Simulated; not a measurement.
## Single-point calculation, with input and output: AlGaAs2

System: AlGaAs2 (64 atoms in the cell).
Method: DFT PBE, scalar-relativistic, plane waves, PAW, no spin polarisation.

The structure derives from a Materials Project entry.

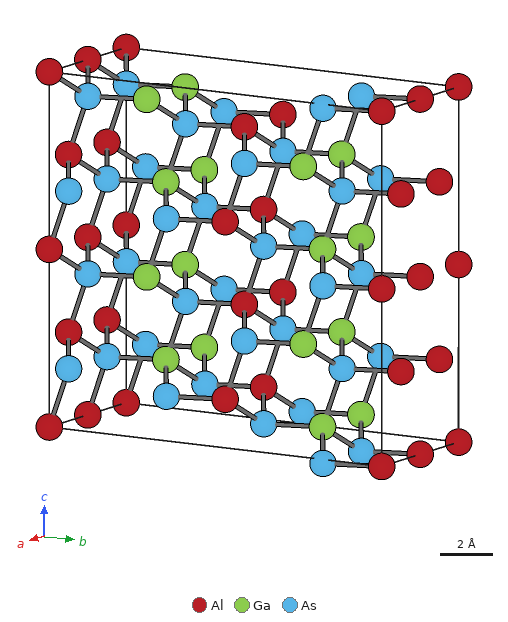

*The structure (ball-and-stick view of the cell of the calculation, seen slightly off an axis). An atom can appear more than once, as a periodic image.*

**Results in brief**

| quantity | value |
| --- | --- |
| outcome | converged |
| space group (tolerance 0.01 Å) | R3m (160) |
| electrons treated | 736 |
| free energy | −224549.6890 eV |
| Fermi energy | 7.640 eV |
| gap on the k-point mesh | 0.88 eV |
| largest force (length of the vector) | 0.086 eV/Å |
| hardware | 8 threads of Arm Neoverse V1, 24 GiB of memory available, shared host |
| wall time | 24 s (CPU time 2.9 min) |
| peak memory | 5.7 GiB |

**The input**
```yaml
crystal:
  lattice:
    - [-8.022645, 0.0, 1.0e-06]
    - [2.005661, 1.157969, -13.091757]
    - [1.0e-06, -13.895629, 1.0e-06]
  atoms:
    - { symbol: Al, position: [0.62509, 0.500361, 0.87503] }
    - { symbol: Al, position: [0.12509, 0.500361, 0.87503] }
    - { symbol: Al, position: [0.37509, 0.500361, 0.62503] }
    - { symbol: Al, position: [0.25009, 0.000361, 0.75003] }
    - { symbol: Al, position: [0.87509, 0.500361, 0.62503] }
    - { symbol: Al, position: [0.75009, 0.000361, 0.75003] }
    - { symbol: Al, position: [0.12509, 0.500361, 0.37503] }
    - { symbol: Al, position: [9.0e-05, 0.000361, 0.50003] }
    - { symbol: Al, position: [0.62509, 0.500361, 0.37503] }
    - { symbol: Al, position: [0.50009, 0.000361, 0.50003] }
    - { symbol: Al, position: [0.87509, 0.500361, 0.12503] }
    - { symbol: Al, position: [0.75009, 0.000361, 0.25003] }
    - { symbol: Al, position: [0.37509, 0.500361, 0.12503] }
    - { symbol: Al, position: [0.25009, 0.000361, 0.25003] }
    - { symbol: Al, position: [0.50009, 0.000361, 3.0e-05] }
    - { symbol: Al, position: [9.0e-05, 0.000361, 3.0e-05] }
    - { symbol: Ga, position: [0.812452, 0.249808, 0.937484] }
    - { symbol: Ga, position: [0.312452, 0.249808, 0.937484] }
    - { symbol: Ga, position: [0.562452, 0.249808, 0.687484] }
    - { symbol: Ga, position: [0.437452, 0.749808, 0.812484] }
    - { symbol: Ga, position: [0.062452, 0.249808, 0.687484] }
    - { symbol: Ga, position: [0.937452, 0.749808, 0.812484] }
    - { symbol: Ga, position: [0.312452, 0.249808, 0.437484] }
    - { symbol: Ga, position: [0.187452, 0.749808, 0.562484] }
    - { symbol: Ga, position: [0.812452, 0.249808, 0.437484] }
    - { symbol: Ga, position: [0.687452, 0.749808, 0.562484] }
    - { symbol: Ga, position: [0.062452, 0.249808, 0.187484] }
    - { symbol: Ga, position: [0.937452, 0.749808, 0.312484] }
    - { symbol: Ga, position: [0.562452, 0.249808, 0.187484] }
    - { symbol: Ga, position: [0.437452, 0.749808, 0.312484] }
    - { symbol: Ga, position: [0.687452, 0.749808, 0.062484] }
    - { symbol: Ga, position: [0.187452, 0.749808, 0.062484] }
    - { symbol: As, position: [0.953183, 0.812732, 0.984394] }
    - { symbol: As, position: [0.453183, 0.812732, 0.984394] }
    - { symbol: As, position: [0.703183, 0.812732, 0.734394] }
    - { symbol: As, position: [0.578183, 0.312732, 0.859394] }
    - { symbol: As, position: [0.203183, 0.812732, 0.734394] }
    - { symbol: As, position: [0.078183, 0.312732, 0.859394] }
    - { symbol: As, position: [0.453183, 0.812732, 0.484394] }
    - { symbol: As, position: [0.328183, 0.312732, 0.609394] }
    - { symbol: As, position: [0.953183, 0.812732, 0.484394] }
    - { symbol: As, position: [0.828183, 0.312732, 0.609394] }
    - { symbol: As, position: [0.203183, 0.812732, 0.234394] }
    - { symbol: As, position: [0.078183, 0.312732, 0.359394] }
    - { symbol: As, position: [0.703183, 0.812732, 0.234394] }
    - { symbol: As, position: [0.578183, 0.312732, 0.359394] }
    - { symbol: As, position: [0.828183, 0.312732, 0.109394] }
    - { symbol: As, position: [0.328183, 0.312732, 0.109394] }
    - { symbol: As, position: [0.765524, 0.062096, 0.921841] }
    - { symbol: As, position: [0.265524, 0.062096, 0.921841] }
    - { symbol: As, position: [0.515524, 0.062096, 0.671841] }
    - { symbol: As, position: [0.390524, 0.562096, 0.796841] }
    - { symbol: As, position: [0.015524, 0.062096, 0.671841] }
    - { symbol: As, position: [0.890524, 0.562096, 0.796841] }
    - { symbol: As, position: [0.265524, 0.062096, 0.421841] }
    - { symbol: As, position: [0.140524, 0.562096, 0.546841] }
    - { symbol: As, position: [0.765524, 0.062096, 0.421841] }
    - { symbol: As, position: [0.640524, 0.562096, 0.546841] }
    - { symbol: As, position: [0.015524, 0.062096, 0.171841] }
    - { symbol: As, position: [0.890524, 0.562096, 0.296841] }
    - { symbol: As, position: [0.515524, 0.062096, 0.171841] }
    - { symbol: As, position: [0.390524, 0.562096, 0.296841] }
    - { symbol: As, position: [0.640524, 0.562096, 0.046841] }
    - { symbol: As, position: [0.140524, 0.562096, 0.046841] }
basis:
  ecutwfc: 420
  fft_grid_basis: typed
kpoints:
  mp_grid: { grid: [2, 1, 1] }
hamiltonian:
  xc: pbe
  pseudopotentials: { kind: paw }
scf:
  occupations: { method: gaussian, width: 0.05 }
output:
  forces: true
  stress: false
  eigenvalues: true
  bader: false
  write_density: true
  volumetric_format: npy
```

Command:
```bash
dft run input.yaml --threads 8 --pin off --max-ram 16384MiB --backend cpu --events-out ev --progress --plain --runs-dir out
```

**What the program printed**
```
Engine: dft, aarch64-unknown-linux-gnu
Pseudopotentials: kind: paw
Pseudopotential: Al, paw, valence charge 3, recommended cutoff 420 eV (normal), Al.paw
Pseudopotential: Ga, paw, valence charge 13, recommended cutoff 420 eV (normal), Ga.paw
Pseudopotential: As, paw, valence charge 15, recommended cutoff 420 eV (normal), As.paw
Functional definition: PBE
  parameter kappa = 0.804
  parameter beta = 0.06672455060314922
  exchange = pbe_x(kappa = kappa, mu = beta*pi^2/3)
  correlation = pbe_c(beta = beta)
Crystal: 64 atoms, lattice volume = 1459.465 Å³
Basis set: ecut = 420 eV, 28541 PW (Γ), exchange–correlation on 108×180×192 points (8 copies of the dense FFT grid, shifted against one another)
Bands: 442, of which v1, the nominal top of the filled ones, is band 368 counted from 1 (367 counted from 0)
Symmetry: 16 space group operations
Space group: R3m (ITA 160), of the structure as read, at distance tolerance 1.1e-4 Å
k-points: 2
Non-local potential: Al, projectors of the file, l = 0: 2, l = 1: 2, l = 2: 1
Non-local potential: Ga, projectors of the file, l = 0: 2, l = 1: 2, l = 2: 3, l = 3: 1
Non-local potential: As, projectors of the file, l = 0: 2, l = 1: 2, l = 2: 3, l = 3: 1
PAW form: soft (Blöchl's): semilocal exchange-correlation on the pseudo side does not see the compensation charge
PAW one-centre angular grid: Al, 110 points (default); XC on 64 Gauss nodes
PAW one-centre angular grid: Ga, 590 points (default); XC on 64 Gauss nodes
PAW one-centre angular grid: As, 590 points (default); XC on 64 Gauss nodes
Initial density: superposition of atomic densities (neutral atoms: chi_scale 0, normalization atom), corrected by the library's trained network
Initial wavefunctions: pseudopotential atomic-orbital guess
Functional: x = pbe(κ = 0.804, μ = 0.2195149727645171), c = pbe(β = 0.06672455060314922)
SCF iter   1: F=—  HF=-224549.721669 eV  |F-HF|=—  |Δ(HF+E_count)|=         —  Δρ=1.44e-3  dr2=5.17e-2  ethr=1.77e-3  ⟨swp⟩=6.5  Hψ=3284  notcnv=0  defer=10
preconditioner: auto → Resta (q_TF=auto, 2.434 Å⁻¹)  ε∞=3.6  [insulator: Δε(μ)=0.865 eV  Ē_g=12.390 eV  σ=0.050 eV  W_gap=1.00  n_scr=360 (ndim 8)  ℏωp=19.8 eV  f_vac=0.039  D(μ)=0.00/eV (n_scr^D=0)  ε∞_Penn≈3.6]
SCF iter   2: F=—  HF=-224549.691642 eV  |F-HF|=—  |Δ(HF+E_count)|=   3.00e-2  Δρ=7.47e-4  dr2=1.43e-2  ethr=7.02e-6  ⟨swp⟩=2.0  Hψ=1434  notcnv=0  defer=48
SCF iter   3: F=—  HF=-224549.691367 eV  |F-HF|=—  |Δ(HF+E_count)|=   2.75e-4  Δρ=4.91e-4  dr2=3.12e-3  ethr=1.94e-6  ⟨swp⟩=2.0  Hψ=1171  notcnv=0  defer=20
automatic band count: iteration 3 solves 426 bands in place of 442: the levels show a gap, and the empty bands left out lie too high to hold charge; the band table lists the bands solved (type scf.n_extra_bands for more)
SCF iter   4: F=—  HF=-224549.689729 eV  |F-HF|=—  |Δ(HF+E_count)|=   1.64e-3  Δρ=1.60e-4  dr2=4.48e-4  ethr=4.23e-7  ⟨swp⟩=2.0  Hψ=1171  notcnv=0  defer=20
SCF iter   5: F=—  HF=-224549.689838 eV  |F-HF|=—  |Δ(HF+E_count)|=   1.09e-4  Δρ=6.04e-5  dr2=4.74e-5  ethr=6.09e-8  ⟨swp⟩=2.0  Hψ=1491  notcnv=0  defer=20
SCF iter   6: F=—  HF=-224549.688999 eV  |F-HF|=—  |Δ(HF+E_count)|=   8.40e-4  Δρ=2.71e-5  dr2=9.97e-6  ethr=6.43e-9  ⟨swp⟩=2.0  Hψ=1491  notcnv=0  defer=20
SCF iter   7: F=—  HF=-224549.689002 eV  |F-HF|=—  |Δ(HF+E_count)|=   3.70e-6  Δρ=8.33e-6  dr2=7.57e-7  ethr=1.35e-9  ⟨swp⟩=2.0  Hψ=1491  notcnv=0  defer=20
SCF iter   8: F=-224549.689004 eV  HF=-224549.689004 eV  |F-HF|=2.04e-10  |Δ(HF+E_count)|=   1.58e-6  Δρ=1.15e-6  dr2=2.89e-8  ethr=1.36e-11  ⟨swp⟩=7.0  Hψ=3738  notcnv=0
SCF 1 converged in 8 iterations: F = -224549.689004 eV  dr2 = 2.89e-8
  greatest PAW one-centre occupation: 0.999 electrons in one spin orbital (limit 2), on the As atom at site 47 (counted from 0), in its partial waves of l = 2
```

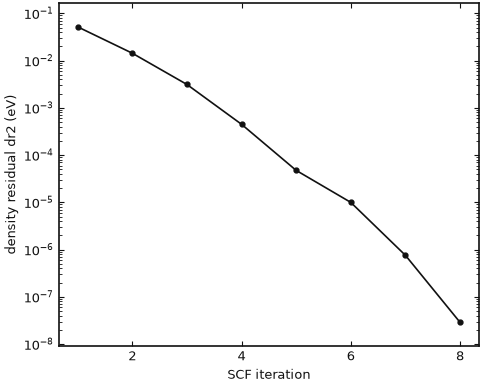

*Convergence of the self-consistent field: density residual dr2 against the SCF iteration.*

The residual falls at every step.

```
SCF converged after 8 iterations
Free energy (F): -224549.689004 eV
Harris-Foulkes:  -224549.689004 eV  (|F-HF|=2.04e-10)
Internal energy: -224549.689004 eV  (E = F + TS)
E sigma→0 (E₀):  -224549.689004 eV
Fermi energy:    7.639628 eV
--- Per-component energies (eV) ---
  E_band       = -9417.036849
  E_kinetic    = 5536.575609
  E_local      = -102334.457672  (includes V_loc(G=0)·N_el)
  E_nonlocal   = -14486.316368
  E_hartree    = 52521.411235
  E_xc         = -4276.472141
  E_vxc        = -3929.237978  (∫ρ·V_xc dr)
  E_paw        = -98046.270146  (= ΣΔE_a)
  E_vpaw       = 753.562720  (= ΣTr[D̂ρ^β])
  E_aug_tail   = -0.001980  (compensation charges beyond the density's cutoff)
  E_ewald      = -63464.157541
  E_smearing   = -0.000000  (= −TS)
  E_closure    = -0.000000  (closes the sum)
  Σ components = -224549.689004   (vs F -224549.689004, Δ=0.00e0)
--- Forces (eV/Å), atoms counted from 1 ---
  atom   1  Al     0.00422066    -0.01734704     0.01115130
  atom   2  Al     0.00422066    -0.01734704     0.01115130
  atom   3  Al     0.00422066    -0.01734704     0.01115130
  atom   4  Al     0.00422066    -0.01734704     0.01115130
  atom   5  Al     0.00422066    -0.01734704     0.01115130
  atom   6  Al     0.00422066    -0.01734704     0.01115130
  atom   7  Al     0.00422066    -0.01734704     0.01115130
  atom   8  Al     0.00422066    -0.01734704     0.01115130
  atom   9  Al     0.00422066    -0.01734704     0.01115130
  atom  10  Al     0.00422066    -0.01734704     0.01115130
  atom  11  Al     0.00422066    -0.01734704     0.01115130
  atom  12  Al     0.00422066    -0.01734704     0.01115130
  atom  13  Al     0.00422066    -0.01734704     0.01115130
  atom  14  Al     0.00422066    -0.01734704     0.01115130
  atom  15  Al     0.00422066    -0.01734704     0.01115130
  atom  16  Al     0.00422066    -0.01734704     0.01115130
  atom  17  Ga     0.00965561    -0.03748136     0.00742059
  atom  18  Ga     0.00965561    -0.03748136     0.00742059
  atom  19  Ga     0.00965561    -0.03748136     0.00742059
  atom  20  Ga     0.00965561    -0.03748136     0.00742059
  atom  21  Ga     0.00965561    -0.03748136     0.00742059
  atom  22  Ga     0.00965561    -0.03748136     0.00742059
  atom  23  Ga     0.00965561    -0.03748136     0.00742059
  atom  24  Ga     0.00965561    -0.03748136     0.00742059
  atom  25  Ga     0.00965561    -0.03748136     0.00742059
  atom  26  Ga     0.00965561    -0.03748136     0.00742059
  atom  27  Ga     0.00965561    -0.03748136     0.00742059
  atom  28  Ga     0.00965561    -0.03748136     0.00742059
  atom  29  Ga     0.00965561    -0.03748136     0.00742059
  atom  30  Ga     0.00965561    -0.03748136     0.00742059
  atom  31  Ga     0.00965561    -0.03748136     0.00742059
  atom  32  Ga     0.00965561    -0.03748136     0.00742059
  atom  33  As    -0.01388428     0.03611776    -0.07626340
  atom  34  As    -0.01388428     0.03611776    -0.07626340
  atom  35  As    -0.01388428     0.03611776    -0.07626340
  atom  36  As    -0.01388428     0.03611776    -0.07626340
  atom  37  As    -0.01388428     0.03611776    -0.07626340
  atom  38  As    -0.01388428     0.03611776    -0.07626340
  atom  39  As    -0.01388428     0.03611776    -0.07626340
  atom  40  As    -0.01388428     0.03611776    -0.07626340
  atom  41  As    -0.01388428     0.03611776    -0.07626340
  atom  42  As    -0.01388428     0.03611776    -0.07626340
  atom  43  As    -0.01388428     0.03611776    -0.07626340
  atom  44  As    -0.01388428     0.03611776    -0.07626340
  atom  45  As    -0.01388428     0.03611776    -0.07626340
  atom  46  As    -0.01388428     0.03611776    -0.07626340
  atom  47  As    -0.01388428     0.03611776    -0.07626340
  atom  48  As    -0.01388428     0.03611776    -0.07626340
  atom  49  As     0.00000788     0.01871708     0.05768823
  atom  50  As     0.00000788     0.01871708     0.05768823
  atom  51  As     0.00000788     0.01871708     0.05768823
  atom  52  As     0.00000788     0.01871708     0.05768823
  atom  53  As     0.00000788     0.01871708     0.05768823
  atom  54  As     0.00000788     0.01871708     0.05768823
  atom  55  As     0.00000788     0.01871708     0.05768823
  atom  56  As     0.00000788     0.01871708     0.05768823
  atom  57  As     0.00000788     0.01871708     0.05768823
  atom  58  As     0.00000788     0.01871708     0.05768823
  atom  59  As     0.00000788     0.01871708     0.05768823
  atom  60  As     0.00000788     0.01871708     0.05768823
  atom  61  As     0.00000788     0.01871708     0.05768823
  atom  62  As     0.00000788     0.01871708     0.05768823
  atom  63  As     0.00000788     0.01871708     0.05768823
  atom  64  As     0.00000788     0.01871708     0.05768823
  max |Σ_I F_I| component: 1.03e-4 eV/Å
--- Band table (eV) ---
  k-point 0: bands = ["-27.6244", "-27.6244", "-27.6243", "-27.6243", "-27.6241", "-27.6241", "-27.6240", "-27.6240", "-27.6240", "-27.6240", ... 216 levels left out ..., "-7.3174", "-7.3174", "-7.3170", "-7.3170", "-7.3146", "-7.3146", "-7.3146", "-7.3146", "-7.3113", "-7.3113", "-7.3111", "-7.3111", "-7.3092", "-7.3092", "-5.0695", "-4.5825", "-4.4957", "-4.4957", "-4.2750", "-4.0568", "-4.0568", "-3.7901", "-3.7901", "-3.5655", "-3.5655", "-3.4922", "-3.4751", "-3.4301", "-3.4301",
      "-3.4289", "-3.4289", "-3.3880", "-3.3880", "-3.3001", "-3.1571", "-3.1101", "-3.1101", "-3.0616", "-3.0616", "-2.9721", "-2.9721", "-2.9719", "-2.9719", "-2.8488", "-2.8414", "-2.8414", "0.7407", "0.9327", "0.9327", "0.9357", "0.9357", "1.1234", "1.1542", "1.1621", "1.1621", "1.1649", "1.1649", "1.3569", "1.3569", "1.4894", "1.7059", "1.7059", "1.7079", "1.7079", "1.9643", "1.9969", "1.9969", "2.2513", "2.2513",
      "2.3363", "2.3363", "3.1447", "3.1685", "3.1685", "3.7598", "3.7598", "3.7644", "3.7851", "3.7851", "3.9594", "3.9594", "3.9837", "3.9837", "4.1480", "4.2110", "4.2110", "4.3330", "4.3466", "4.3466", "4.3479", "4.3479", "4.3824", "4.3824", "4.4805", "4.4805", "4.6208", "4.6208", "4.7862", "4.7924", "4.9420", "4.9420", "4.9438", "4.9438", "5.1751", "5.1751", "5.2657", "5.2657", "5.2667", "5.2667",
      "5.3323", "5.4212", "5.4212", "5.4288", "5.4477", "5.4477", "5.4785", "5.4785", "5.4967", "5.4967", "5.9309", "5.9309", "5.9327", "5.9327", "5.9924", "5.9924", "6.1921", "6.1957", "6.2148", "6.2188", "6.3955", "6.3955", "6.4361", "6.4361", "6.4647", "6.4682", "6.5615", "6.5615", "6.7571", "6.7605", "7.1746", "7.1970", "7.2005", "8.0780", "8.4864", "8.6831", "8.8259", "8.9737", "8.9737", "8.9755",
      "8.9755", "9.1067", "9.3553", "9.3554", "9.3851", "9.3881", "9.3881", "9.4851", "9.5406", "9.5541", "9.5541", "9.5768", "9.5768", "9.5788", "9.5788", "9.6581", "9.8485", "9.8485", "10.0930", "10.0930", "10.1663", "10.1663", "10.1675", "10.1675", "10.2493", "10.2493", "10.3598", "10.3598", "10.6385", "10.6385", "11.1921", "11.1924", "11.1936", "11.1962", "11.1962", "11.4943", "11.4943", "11.6156", "11.6156", "11.6167",
      "11.6167", "11.8276", "11.8297", "11.8316", "11.8446", "11.8461", "11.8610", "11.8681", "11.8681", "11.9562", "11.9562"]
  k-point 1: bands = ["-27.6243", "-27.6243", "-27.6243", "-27.6243", "-27.6242", "-27.6242", "-27.6242", "-27.6242", "-27.6239", "-27.6239", ... 216 levels left out ..., "-7.3189", "-7.3189", "-7.3159", "-7.3159", "-7.3159", "-7.3159", "-7.3153", "-7.3153", "-7.3153", "-7.3153", "-7.3151", "-7.3151", "-7.3150", "-7.3150", "-4.6243", "-4.6243", "-4.2179", "-4.2179", "-4.1175", "-4.1175", "-4.0878", "-4.0878", "-3.8549", "-3.8549", "-3.8257", "-3.8257", "-3.7008", "-3.7008", "-3.5184",
      "-3.5184", "-3.3679", "-3.3679", "-3.2041", "-3.2041", "-3.1915", "-3.1915", "-3.1663", "-3.1663", "-2.9834", "-2.9834", "-2.9356", "-2.9356", "-2.9238", "-2.9238", "-2.8953", "-2.8953", "0.9450", "0.9450", "1.0121", "1.0121", "1.3159", "1.3159", "1.3702", "1.3702", "1.3907", "1.3907", "1.7092", "1.7092", "1.7599", "1.7599", "1.8376", "1.8376", "1.9287", "1.9287", "2.4108", "2.4108", "2.4963", "2.4963", "2.5541",
      "2.5541", "2.9899", "2.9899", "3.0936", "3.0936", "3.4040", "3.4040", "3.6075", "3.6075", "3.6859", "3.6859", "3.7100", "3.7100", "3.7234", "3.7234", "3.8299", "3.8299", "3.9714", "3.9714", "4.2216", "4.2216", "4.4277", "4.4277", "4.5757", "4.5757", "4.7332", "4.7332", "4.7380", "4.7380", "4.8230", "4.8230", "4.8282", "4.8282", "4.8840", "4.8840", "4.9107", "4.9107", "4.9806", "4.9806", "5.0571",
      "5.0571", "5.0757", "5.0757", "5.1960", "5.1960", "5.2921", "5.2921", "5.3087", "5.3087", "5.3952", "5.3952", "5.4740", "5.4740", "5.6079", "5.6079", "5.6471", "5.6471", "5.7814", "5.7814", "5.9025", "5.9025", "5.9333", "5.9333", "6.0217", "6.0217", "6.1760", "6.1760", "6.2713", "6.2713", "6.5601", "6.5601", "6.9128", "6.9128", "9.3958", "9.3958", "9.5330", "9.5330", "9.6557", "9.6557", "9.8027",
      "9.8027", "9.8855", "9.8855", "10.0439", "10.0439", "10.0471", "10.0471", "10.1394", "10.1394", "10.1767", "10.1767", "10.3083", "10.3083", "10.3905", "10.3905", "10.4842", "10.4842", "10.6168", "10.6168", "10.6776", "10.6776", "10.7044", "10.7044", "10.7072", "10.7072", "10.7578", "10.7578", "10.8108", "10.8108", "10.9570", "10.9570", "11.1593", "11.1593", "11.2089", "11.2089", "11.3140", "11.3140", "11.3838", "11.3838", "11.5309",
      "11.5309", "11.5581", "11.5581", "11.7630", "11.7630", "11.8871", "11.8871", "12.0241", "12.0242", "12.0402", "12.0402"]
```

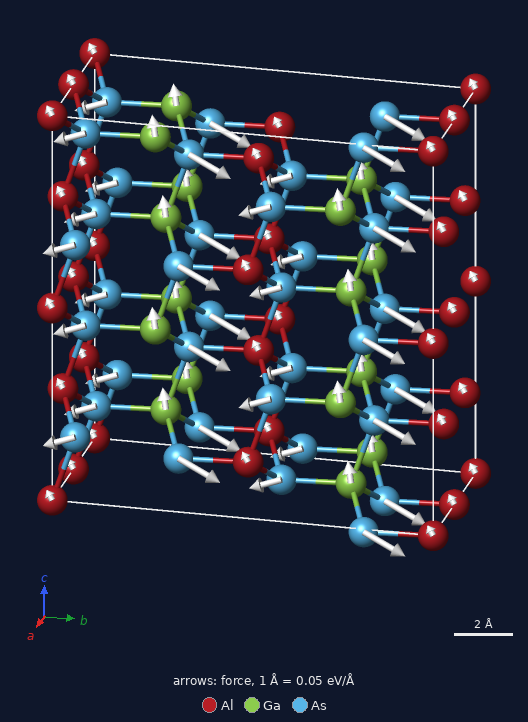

*Forces on the atoms as white arrows (ball-and-stick view of the cell of the calculation, seen slightly off an axis).*

The largest act on As33, As34, As35, As36, As37, As38 and 10 more (0.09 eV/Å); As49, As50, As51, As52, As53, As54 and 10 more (0.06 eV/Å); all 16 Ga atoms (0.04 eV/Å). Atoms are counted from 1 in the order of the input and aren't labelled in the picture. The geometry is not a stationary point of this energy.
